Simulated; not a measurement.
# Charge state 0 of V_O in SiO2 (P3_121)

Wanted: the geometry of V_O at charge 0 in SiO2 (P3_121), and the states that it brings. We take a cell of 72 host atoms with 1 O taken out.

Main program and level: unnamed code; plane-wave PAW DFT, r2SCAN; relaxation and single points of a defect supercell.

## Step 1: Set-up

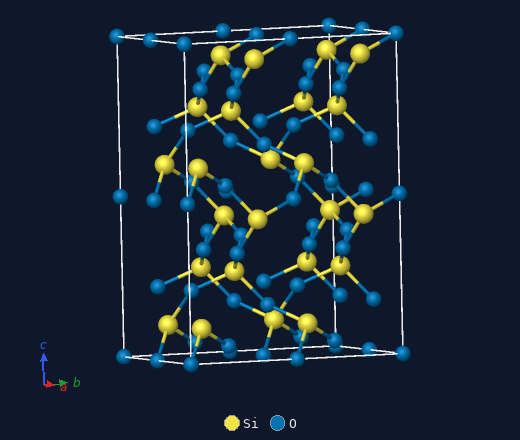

The cell as given, slightly off an axis (silicon yellow, oxygen blue). Bonds to atoms that aren't drawn are left out. Some periodic images of atoms are drawn too.

The cell holds 71 atoms: 24 Si and 47 O. Its edges and angles: a = 9.842 Å, b = 9.842 Å, c = 10.833 Å, α = 90.0°, β = 90.0°, γ = 120.0°. It derives from SiO2 (space group P3_121). Nearest the centre at fractional (0.293, 0.428, 0.559): Si10 at 1.61 Å, Si29 at 1.62 Å, O15 at 2.62 Å, O33 at 2.62 Å, O9 at 2.62 Å, O34 at 2.64 Å, O4 at 2.65 Å, O14 at 2.65 Å.

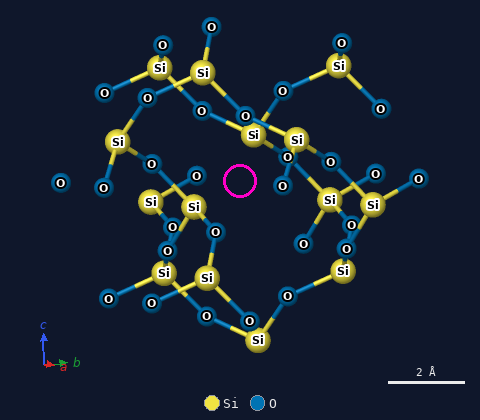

The atoms within 5 Å of the centre. A ring marks the centre wherever it is empty. Bonds to atoms that aren't drawn are left out.

The host's dielectric constants go in as inputs: (2.49, 2.49, 2.52) for the electrons alone, (4.64, 4.64, 4.86) with the ions, computed on the host (DFPT, PBEsol, on the r2SCAN cell), and a cell off the functional's own equilibrium shifts the ionic part.

The cell's shortest repeat is 9.8 Å.

## Step 2: Relaxation, r2SCAN

Each atom starts 0.05 Å or so off its site in a random direction. Forces are taken at one point at (¼, ¼, ¼).

q0.relax/input.yaml

```yaml
crystal:
  lattice:
    - [9.84220413, 0.0, 0.0]
    - [-4.92110207, 8.52359881, 0.0]
    - [0.0, 0.0, 10.83306953]
  atoms:
    - { symbol: Si, position: [0.26551436, 0.26551436, 0.0] }
    - { symbol: Si, position: [0.0, 0.23448564, 0.33333333] }
    - { symbol: Si, position: [0.23448564, 0.0, 0.16666667] }
    - { symbol: O, position: [0.13451903, 0.2066065, 0.39229212] }
    - { symbol: O, position: [0.2933935, 0.42791253, 0.05895878] }
    - { symbol: O, position: [0.07208747, 0.36548097, 0.22562545] }
    - { symbol: O, position: [0.2066065, 0.13451903, 0.10770788] }
    - { symbol: O, position: [0.36548097, 0.07208747, 0.27437455] }
    - { symbol: O, position: [0.42791253, 0.2933935, 0.44104122] }
    - { symbol: Si, position: [0.26551436, 0.26551436, 0.5] }
    - { symbol: Si, position: [0.0, 0.23448564, 0.83333333] }
    - { symbol: Si, position: [0.23448564, 0.0, 0.66666667] }
    - { symbol: O, position: [0.13451903, 0.2066065, 0.89229212] }
    - { symbol: O, position: [0.07208747, 0.36548097, 0.72562545] }
    - { symbol: O, position: [0.2066065, 0.13451903, 0.60770788] }
    - { symbol: O, position: [0.36548097, 0.07208747, 0.77437455] }
    - { symbol: O, position: [0.42791253, 0.2933935, 0.94104122] }
    - { symbol: Si, position: [0.26551436, 0.76551436, 0.0] }
    - { symbol: Si, position: [0.0, 0.73448564, 0.33333333] }
    - { symbol: Si, position: [0.23448564, 0.5, 0.16666667] }
    - { symbol: O, position: [0.13451903, 0.7066065, 0.39229212] }
    - { symbol: O, position: [0.2933935, 0.92791253, 0.05895878] }
    - { symbol: O, position: [0.07208747, 0.86548097, 0.22562545] }
    - { symbol: O, position: [0.2066065, 0.63451903, 0.10770788] }
    - { symbol: O, position: [0.36548097, 0.57208747, 0.27437455] }
    - { symbol: O, position: [0.42791253, 0.7933935, 0.44104122] }
    - { symbol: Si, position: [0.26551436, 0.76551436, 0.5] }
    - { symbol: Si, position: [0.0, 0.73448564, 0.83333333] }
    - { symbol: Si, position: [0.23448564, 0.5, 0.66666667] }
    - { symbol: O, position: [0.13451903, 0.7066065, 0.89229212] }
    - { symbol: O, position: [0.2933935, 0.92791253, 0.55895878] }
    - { symbol: O, position: [0.07208747, 0.86548097, 0.72562545] }
    - { symbol: O, position: [0.2066065, 0.63451903, 0.60770788] }
    - { symbol: O, position: [0.36548097, 0.57208747, 0.77437455] }
    - { symbol: O, position: [0.42791253, 0.7933935, 0.94104122] }
    - { symbol: Si, position: [0.76551436, 0.26551436, 0.0] }
    - { symbol: Si, position: [0.5, 0.23448564, 0.33333333] }
    - { symbol: Si, position: [0.73448564, 0.0, 0.16666667] }
    - { symbol: O, position: [0.63451903, 0.2066065, 0.39229212] }
    - { symbol: O, position: [0.7933935, 0.42791253, 0.05895878] }
    - { symbol: O, position: [0.57208747, 0.36548097, 0.22562545] }
    - { symbol: O, position: [0.7066065, 0.13451903, 0.10770788] }
    - { symbol: O, position: [0.86548097, 0.07208747, 0.27437455] }
    - { symbol: O, position: [0.92791253, 0.2933935, 0.44104122] }
    - { symbol: Si, position: [0.76551436, 0.26551436, 0.5] }
    - { symbol: Si, position: [0.5, 0.23448564, 0.83333333] }
    - { symbol: Si, position: [0.73448564, 0.0, 0.66666667] }
    - { symbol: O, position: [0.63451903, 0.2066065, 0.89229212] }
    - { symbol: O, position: [0.7933935, 0.42791253, 0.55895878] }
    - { symbol: O, position: [0.57208747, 0.36548097, 0.72562545] }
    - { symbol: O, position: [0.7066065, 0.13451903, 0.60770788] }
    - { symbol: O, position: [0.86548097, 0.07208747, 0.77437455] }
    - { symbol: O, position: [0.92791253, 0.2933935, 0.94104122] }
    - { symbol: Si, position: [0.76551436, 0.76551436, 0.0] }
    - { symbol: Si, position: [0.5, 0.73448564, 0.33333333] }
    - { symbol: Si, position: [0.73448564, 0.5, 0.16666667] }
    - { symbol: O, position: [0.63451903, 0.7066065, 0.39229212] }
    - { symbol: O, position: [0.7933935, 0.92791253, 0.05895878] }
    - { symbol: O, position: [0.57208747, 0.86548097, 0.22562545] }
    - { symbol: O, position: [0.7066065, 0.63451903, 0.10770788] }
    - { symbol: O, position: [0.86548097, 0.57208747, 0.27437455] }
    - { symbol: O, position: [0.92791253, 0.7933935, 0.44104122] }
    - { symbol: Si, position: [0.76551436, 0.76551436, 0.5] }
    - { symbol: Si, position: [0.5, 0.73448564, 0.83333333] }
    - { symbol: Si, position: [0.73448564, 0.5, 0.66666667] }
    - { symbol: O, position: [0.63451903, 0.7066065, 0.89229212] }
    - { symbol: O, position: [0.7933935, 0.92791253, 0.55895878] }
    - { symbol: O, position: [0.57208747, 0.86548097, 0.72562545] }
    - { symbol: O, position: [0.7066065, 0.63451903, 0.60770788] }
    - { symbol: O, position: [0.86548097, 0.57208747, 0.77437455] }
    - { symbol: O, position: [0.92791253, 0.7933935, 0.94104122] }
  host:
    repeats: [2, 2, 2]
    atoms:
      - { symbol: Si, position: [0.53102872, 0.53102872, 0.0] }
      - { symbol: Si, position: [0.0, 0.46897128, 0.66666667] }
      # ... 7 more atoms of the perfect host
basis:
  ecutwfc: 500
  xc_grid: 2
hamiltonian:
  xc: r2scan
  pseudopotentials: { kind: paw, paw: { folder: soft_1 } }
kpoints:
  mp_grid: { grid: [1, 1, 1], shift: [0.25, 0.25, 0.25] }
scf:
  occupations: { method: fixed }
  max_iter: 80
output:
  forces: true
  charged_corrections:
    epsilon: [2.49, 2.49, 2.52]
    static_epsilon: [4.64, 4.64, 4.86]
    defect_position: [0.293394, 0.427913, 0.558959]
relax:
  f_tol: 0.02
  max_steps: 80
  random_displacement: { amplitude: 0.05, seed: 6547 }
checkpoint:
  write: "../q0.relax.run"
  compress: false
  write_wavefunctions: true
  write_every: 100000
```

On the command line:

```
> dft run input.yaml --threads 8 --pin off --max-ram 22609MiB --backend cpu --events-out ev --progress --plain --runs-dir out
```

Numbers of over 12 decimals in the logs are rounded to 6 here.

The log of the run:

```text
[... repeated set-up lines and file paths are left out, and long positions are rounded to six places ...]
Engine: dft, aarch64-unknown-linux-gnu
Pseudopotentials: kind: paw
Pseudopotential: Si, paw, valence charge 4, recommended cutoff 500 eV (meta_gga), soft_1/Si.paw
Pseudopotential: O, paw, valence charge 6, recommended cutoff 500 eV (meta_gga), soft_1/O.paw
Functional definition: r2SCAN
  parameter k0 = 0.174
  parameter k1 = 0.065
  parameter a1 = 4.9479
  exchange = r2scan_x(k0 = k0, k1 = k1, a1 = a1)
  correlation = r2scan_c
Crystal: 71 atoms, lattice volume = 908.797 Å³
Basis set: ecut = 500 eV, 23025 PW (Γ), exchange–correlation on 144×144×160 points (8 copies of the dense FFT grid, shifted against one another)
Bands: 260, of which v1, the nominal top of the filled ones, is band 189 counted from 1 (188 counted from 0)
Symmetry: 1 space group operations
k-points: 1
Non-local potential: Si, projectors of the file, l = 0: 2, l = 1: 2, l = 2: 1
Non-local potential: O, projectors of the file, l = 0: 2, l = 1: 2, l = 2: 1
PAW form: soft (Blöchl's): semilocal exchange-correlation on the pseudo side does not see the compensation charge
PAW frozen core: Si, regenerated for the run's functional (the file was generated under x = pbe(κ = 0.804, μ = 0.219515), c = pbe(β = 0.066725))
PAW frozen core: O, regenerated for the run's functional (the file was generated under x = pbe(κ = 0.804, μ = 0.219515), c = pbe(β = 0.066725))
PAW one-centre angular grid: Si, 302 points (default); XC on 160 Gauss nodes
PAW one-centre angular grid: O, 302 points (default); XC on 160 Gauss nodes
Initial density: superposition of atomic densities (chi_scale 0.1, normalization cell, long waves kept (reshape's long-wave potential 0.19 eV rms))
Initial wavefunctions: pseudopotential atomic-orbital guess
Functional: x = r2scan, c = r2scan; τ floored in thin density (d = 2e-4 eV/Å³)
SCF iter   1: F=—  HF=-42175.336378 eV  |F-HF|=—  |Δ(HF+E_count)|=         —  Δρ=1.29e-1  dr2=1.39e2  dr2_τ=1.61e1  ethr=3.10e-3  ⟨swp⟩=5.0  Hψ=854  notcnv=0  defer=69
preconditioner: auto → Resta (q_TF=auto, 2.357 Å⁻¹)  ε∞=2.6  [insulator: Δε(μ)=4.437 eV  Ē_g=19.108 eV  n_scr=212 (ndim 8)  ℏωp=23.9 eV  f_vac=0.004  ε∞_Penn≈2.6]
SCF iter   2: F=—  HF=-42143.514553 eV  |F-HF|=—  |Δ(HF+E_count)|=    3.18e1  Δρ=4.38e-2  dr2=8.48e0  dr2_τ=2.88e0  ethr=3.10e-3  ⟨swp⟩=4.0  Hψ=611  notcnv=0  defer=69
SCF iter   3: F=—  HF=-42146.515650 eV  |F-HF|=—  |Δ(HF+E_count)|=    3.00e0  Δρ=2.17e-2  dr2=2.33e0  dr2_τ=1.68e-1  ethr=2.24e-3  ⟨swp⟩=2.0  Hψ=271  notcnv=0  defer=69
SCF iter   4: F=—  HF=-42147.001721 eV  |F-HF|=—  |Δ(HF+E_count)|=   4.86e-1  Δρ=2.46e-3  dr2=3.64e-2  dr2_τ=5.34e-3  ethr=6.18e-4  ⟨swp⟩=4.0  Hψ=388  notcnv=0  defer=69
SCF iter   5: F=—  HF=-42147.006717 eV  |F-HF|=—  |Δ(HF+E_count)|=   5.00e-3  Δρ=1.15e-3  dr2=8.35e-3  dr2_τ=1.16e-3  ethr=9.64e-6  ⟨swp⟩=3.0  Hψ=440  notcnv=0  defer=69
SCF iter   6: F=—  HF=-42147.008267 eV  |F-HF|=—  |Δ(HF+E_count)|=   1.55e-3  Δρ=1.94e-4  dr2=3.40e-4  dr2_τ=3.02e-5  ethr=2.21e-6  ⟨swp⟩=2.0  Hψ=345  notcnv=0  defer=69
SCF iter   7: F=—  HF=-42147.008579 eV  |F-HF|=—  |Δ(HF+E_count)|=   3.12e-4  Δρ=8.95e-5  dr2=5.28e-5  dr2_τ=5.76e-6  ethr=9.01e-8  ⟨swp⟩=2.0  Hψ=383  notcnv=0  defer=69
SCF iter   8: F=-42147.008580 eV  HF=-42147.008579 eV  |F-HF|=1.57e-6  |Δ(HF+E_count)|=   3.33e-7  Δρ=1.99e-5  dr2=2.54e-6  dr2_τ=3.52e-7  ethr=2.65e-9  ⟨swp⟩=5.0  Hψ=960  notcnv=0
SCF 1 converged in 8 iterations: F = -42147.008580 eV  dr2 = 2.54e-6
  greatest PAW one-centre occupation: 0.873 electrons in one spin orbital (limit 2), on the O atom at site 59 (counted from 0), in its partial waves of l = 0
relax step   1: F+E_penalty+E_count = -42147.00858015 eV  Δ(F+E_penalty+E_count) = +0.000e0 eV  max|allowed force component| = 3.220e0 eV/Å  Δτ_max = 0.0000 Å  (8 SCF iters, dr2 threshold 1.00e-5 eV, accepted)
[... the SCF cycles and remarks between the steps are left out from here to the last step ...]
relax step   2: F+E_penalty+E_count = -42149.29085943 eV  Δ(F+E_penalty+E_count) = -2.282e0 eV  max|allowed force component| = 2.027e0 eV/Å  Δτ_max = 0.1985 Å  (6 SCF iters, dr2 threshold 1.00e-4 eV, accepted)
relax step   3: F+E_penalty+E_count = -42150.44272239 eV  Δ(F+E_penalty+E_count) = -1.152e0 eV  max|allowed force component| = 8.663e-1 eV/Å  Δτ_max = 0.2000 Å  (6 SCF iters, dr2 threshold 1.00e-4 eV, accepted)
relax step   4: F+E_penalty+E_count = -42150.71861483 eV  Δ(F+E_penalty+E_count) = -2.759e-1 eV  max|allowed force component| = 4.952e-1 eV/Å  Δτ_max = 0.2000 Å  (6 SCF iters, dr2 threshold 1.00e-4 eV, accepted)
relax step   5: F+E_penalty+E_count = -42150.73208806 eV  Δ(F+E_penalty+E_count) = -1.347e-2 eV  max|allowed force component| = 1.825e-1 eV/Å  Δτ_max = 0.0318 Å  (4 SCF iters, dr2 threshold 4.48e-5 eV, accepted)
relax step   6: F+E_penalty+E_count = -42150.74051492 eV  Δ(F+E_penalty+E_count) = -8.427e-3 eV  max|allowed force component| = 2.437e-2 eV/Å  Δτ_max = 0.0421 Å  (7 SCF iters, dr2 threshold 4.52e-6 eV, accepted)
SCF iter   1: F=—  HF=-42150.738455 eV  |F-HF|=—  |Δ(HF+E_count)|=         —  Δρ=7.33e-4  dr2=3.23e-3  dr2_τ=4.30e-2  ethr=8.95e-6  ⟨swp⟩=6.0  Hψ=521  notcnv=0  defer=69
SCF iter   2: F=—  HF=-42150.740428 eV  |F-HF|=—  |Δ(HF+E_count)|=   1.97e-3  Δρ=4.43e-4  dr2=1.27e-3  dr2_τ=5.46e-5  ethr=8.53e-7  ⟨swp⟩=2.0  Hψ=446  notcnv=0  defer=69
SCF iter   3: F=—  HF=-42150.740237 eV  |F-HF|=—  |Δ(HF+E_count)|=   1.91e-4  Δρ=1.77e-4  dr2=1.83e-4  dr2_τ=2.79e-5  ethr=3.37e-7  ⟨swp⟩=2.0  Hψ=374  notcnv=0  defer=69
SCF iter   4: F=—  HF=-42150.740208 eV  |F-HF|=—  |Δ(HF+E_count)|=   2.86e-5  Δρ=8.04e-5  dr2=3.11e-5  dr2_τ=3.00e-6  ethr=4.84e-8  ⟨swp⟩=2.0  Hψ=283  notcnv=0  defer=64
SCF iter   5: F=—  HF=-42150.740952 eV  |F-HF|=—  |Δ(HF+E_count)|=   7.44e-4  Δρ=3.01e-5  dr2=6.87e-6  dr2_τ=9.62e-7  ethr=8.22e-9  ⟨swp⟩=2.0  Hψ=374  notcnv=0  defer=64
SCF iter   6: F=—  HF=-42150.740951 eV  |F-HF|=—  |Δ(HF+E_count)|=   1.34e-6  Δρ=1.02e-5  dr2=7.53e-7  dr2_τ=2.02e-8  ethr=1.82e-9  ⟨swp⟩=2.0  Hψ=284  notcnv=0  defer=64
SCF iter   7: F=-42150.740951 eV  HF=-42150.740951 eV  |F-HF|=2.01e-8  |Δ(HF+E_count)|=   2.84e-7  Δρ=2.16e-6  dr2=3.33e-8  dr2_τ=2.65e-9  ethr=2.65e-11  ⟨swp⟩=3.0  Hψ=980  notcnv=0
SCF 7 converged in 7 iterations: F = -42150.740951 eV  dr2 = 3.33e-8
relax step   7: F+E_penalty+E_count = -42150.74095084 eV  Δ(F+E_penalty+E_count) = -4.359e-4 eV  max|allowed force component| = 8.764e-3 eV/Å  Δτ_max = 0.0079 Å  (7 SCF iters, accepted)
NSCF: frozen V_eff on 1 k-points
the band table was solved once a step of the walk had ended and its energy, with any forces and stress, was formed, with the checks that follow a solve (1437 applications of the Hamiltonian). They found nothing against the state; [...]
iter 1 solved again at ethr=8.86e-12 eV; its pass at ethr=3.10e-3 eV (dr2=3.35e-8 eV) is discarded
SCF iter   1: F=—  HF=-42150.740951 eV  |F-HF|=—  |Δ(HF+E_count)|=         —  Δρ=2.16e-6  dr2=3.32e-8  dr2_τ=2.65e-9  ethr=8.86e-12  ⟨swp⟩=1.0  Hψ=721  notcnv=0
SCF iter   2: F=-42150.740951 eV  HF=-42150.740951 eV  |F-HF|=1.23e-9  |Δ(HF+E_count)|=   8.26e-9  Δρ=7.11e-7  dr2=5.08e-9  dr2_τ=4.24e-10  ethr=8.78e-12  ⟨swp⟩=4.0  Hψ=638  notcnv=0
SCF 8 converged in 2 iterations: F = -42150.740951 eV  dr2 = 5.08e-9
NSCF: frozen V_eff on 1 k-points
the band table was solved once a step of the walk had ended and its energy, with any forces and stress, was formed, with the checks that follow a solve (922 applications of the Hamiltonian). They found nothing against the state; [...]
SCF converged after 2 iterations
Free energy (F): -42150.740951 eV
Harris-Foulkes:  -42150.740951 eV  (|F-HF|=1.23e-9)
Internal energy: -42150.740951 eV  (E = F + TS)
E sigma→0 (E₀):  -42150.740951 eV
Fermi energy:    2.515405 eV
--- Per-component energies (eV) ---
  E_band       = -1929.216703
  E_kinetic    = 9223.295931
  E_local      = -23278.635225  (includes V_loc(G=0)·N_el)
  E_nonlocal   = 2938.811081
  E_hartree    = 8573.353899
  E_xc         = -4648.172406
  E_vxc        = -6117.229215  (∫ρ·V_xc dr)
  E_paw        = -20238.826025  (= ΣΔE_a)
  E_vpaw       = -2224.438226  (= ΣTr[D̂ρ^β])
  E_aug_tail   = 0.013247  (compensation charges beyond the density's cutoff)
  E_vtau       = 382.257888  (kinetic-family band-sum trace: ∫τ·v_τ [+ j·A + Jᵃ·Aᵃ] dr)
  E_ewald      = -14717.245826
  E_core_change = -3.335627  (= ΣΔE_core)
  E_smearing   = -0.000000  (= −TS)
  E_closure    = 0.000000  (closes the sum)
  Σ components = -42150.740951   (vs F -42150.740951, Δ=0.00e0)
--- Forces (eV/Å), atoms counted from 1 ---
  atom   1  Si    -0.00103232    -0.00057428    -0.00106997
  atom   2  Si     0.00087284    -0.00113581     0.00017250
  [... 1 atom left out ...]
  atom   4  O     -0.00236007    -0.00160630    -0.00006188
  [... 4 atoms left out ...]
  atom   9  O     -0.00037685    -0.00150913     0.00010666
  atom  10  Si    -0.00298230     0.00875739     0.00068202
  [... 3 atoms left out ...]
  atom  14  O     -0.00192659    -0.00158563     0.00063824
  atom  15  O     -0.00171139     0.00342002    -0.00408754
  [... 9 atoms left out ...]
  atom  25  O      0.00084259     0.00036033     0.00124713
  [... 3 atoms left out ...]
  atom  29  Si     0.00321347    -0.00827934     0.00333767
  [... 3 atoms left out ...]
  atom  33  O      0.00262336    -0.00330717     0.00236683
  atom  34  O     -0.00029394     0.00295411    -0.00099126
  [... 9 atoms left out ...]
  atom  44  O     -0.00012116     0.00022351    -0.00144505
  [... 27 atoms left out ...]
  max |Σ_I F_I| component: 1.28e-3 eV/Å
--- Band table (eV) ---
  k-point 0: bands = ["-18.2365", "-18.0863", "-18.0767", "-18.0168", [... 252 left out ...] "14.7528", "14.7797", "14.8375", "14.9164"]
--- Relaxed structure (7 steps of the walk, 7 accepted, 0 SCFs on fresh bases) ---
  F+E_penalty+E_count = -42150.74095084 eV   max|allowed force component| = 8.764e-3 eV/Å
  atoms:
    - { symbol: Si, position: [0.262537, 0.261262, 0.000954] }
    - { symbol: Si, position: [-0.002186, 0.238992, 0.337664] }
    [... 1 atom left out ...]
    - { symbol: O, position: [0.130021, 0.222348, 0.411923] }
    [... 4 atoms left out ...]
    - { symbol: O, position: [0.424488, 0.318392, 0.443095] }
    - { symbol: Si, position: [0.265119, 0.280294, 0.517965] }
    [... 3 atoms left out ...]
    - { symbol: O, position: [0.078392, 0.357373, 0.719183] }
    - { symbol: O, position: [0.217446, 0.129494, 0.606285] }
    [... 9 atoms left out ...]
    - { symbol: O, position: [0.371076, 0.577119, 0.274396] }
    [... 3 atoms left out ...]
    - { symbol: Si, position: [0.246097, 0.469684, 0.651307] }
    [... 3 atoms left out ...]
    - { symbol: O, position: [0.224112, 0.601595, 0.579100] }
    - { symbol: O, position: [0.376630, 0.558717, 0.760094] }
    [... 9 atoms left out ...]
    - { symbol: O, position: [0.911822, 0.294661, 0.434402] }
    [... 27 atoms left out ...]
```

It took 74 s on 8 threads of Arm Neoverse V2, shared host; peak memory 2.1 GiB.

The steps of the relaxation:

```csv
step,energy less that of the first step (eV),largest force component (eV/Å)
1,0.0000,3.2195
2,-2.2823,2.0271
3,-3.4341,0.8663
4,-3.7100,0.4952
5,-3.7235,0.1825
6,-3.7319,0.0244
7,-3.7324,0.0088
```

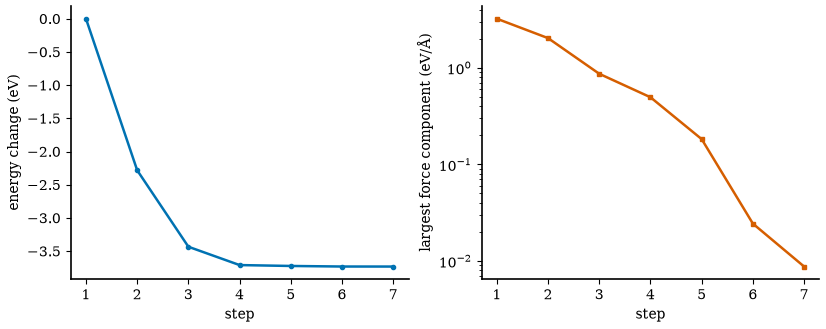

Energy and largest force along the relaxation.

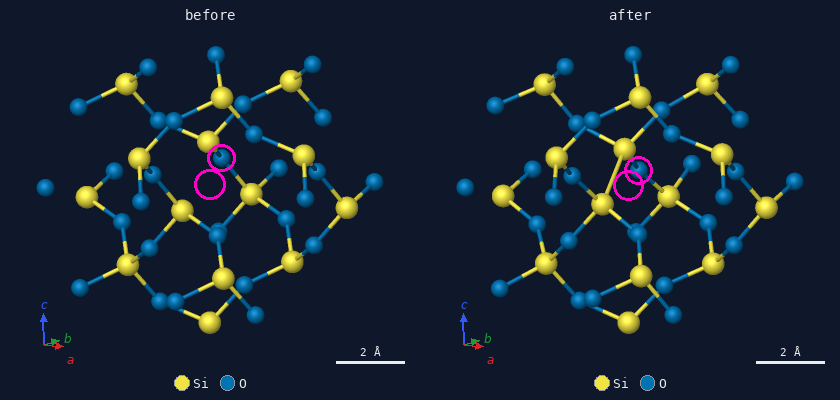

Before and after: the atoms that start within 5 Å of the centre. O33, which moves most, is ringed if it is among them. A ring with no atom in it marks the empty centre. Bonds to atoms that aren't drawn are left out.

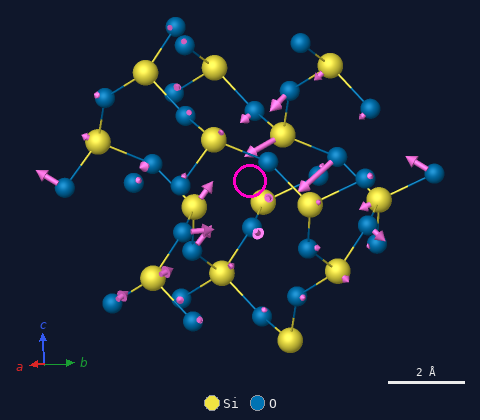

Displacements in the relaxation from the typed sites near the centre, exaggerated, the mean shift taken out; the longest in the cell stands for 0.54 Å. A ring marks the centre wherever it is empty. Bonds to atoms that aren't drawn are left out.

The atoms that moved most (Å, from the sites as typed, ahead of the random displacement, the mean shift of all atoms taken out):

```csv
atom,dx,dy,dz,length
O33,0.332,-0.280,-0.318,0.538
Si29,0.261,-0.258,-0.174,0.406
O31,0.054,-0.234,0.156,0.286
O4,-0.124,0.135,0.205,0.275
O9,-0.159,0.214,0.014,0.267
O34,0.173,-0.113,-0.162,0.263
Si10,-0.079,0.127,0.187,0.239
O39,-0.198,0.025,0.117,0.232
```

The largest force component ends at 0.0088 eV/Å, within the tolerance of 0.02 eV/Å. The energy fell by 3.73 eV, counted from the randomly displaced start.

The atoms nearest to the centre after the run:

```csv
atom,distance (Å)
Si29,1.256
Si10,1.408
O33,2.145
O9,2.407
O4,2.442
O34,2.454
O14,2.550
O15,2.693
```

Among the atoms that came to bonding distance: Si10–Si29 2.44 Å (from 3.06).

[end of part 1 of 2]

[Logs are printed without paths, hosts, clocks, repeated set-up lines and the standing remarks that a program may print on its own settings, such as how far it seeks lower states.]

[Hosts, paths, dates, database ids (printed as entryN), source tags and the programs' standing remarks are cut or masked in the printed files.]

[A defect's name tells the site on which it was built; relaxed atoms can leave that site.]

[For some hosts the program warned that the k-mesh of the response run may be too coarse for force constants and the static dielectric constant; such warnings are not shown here.]
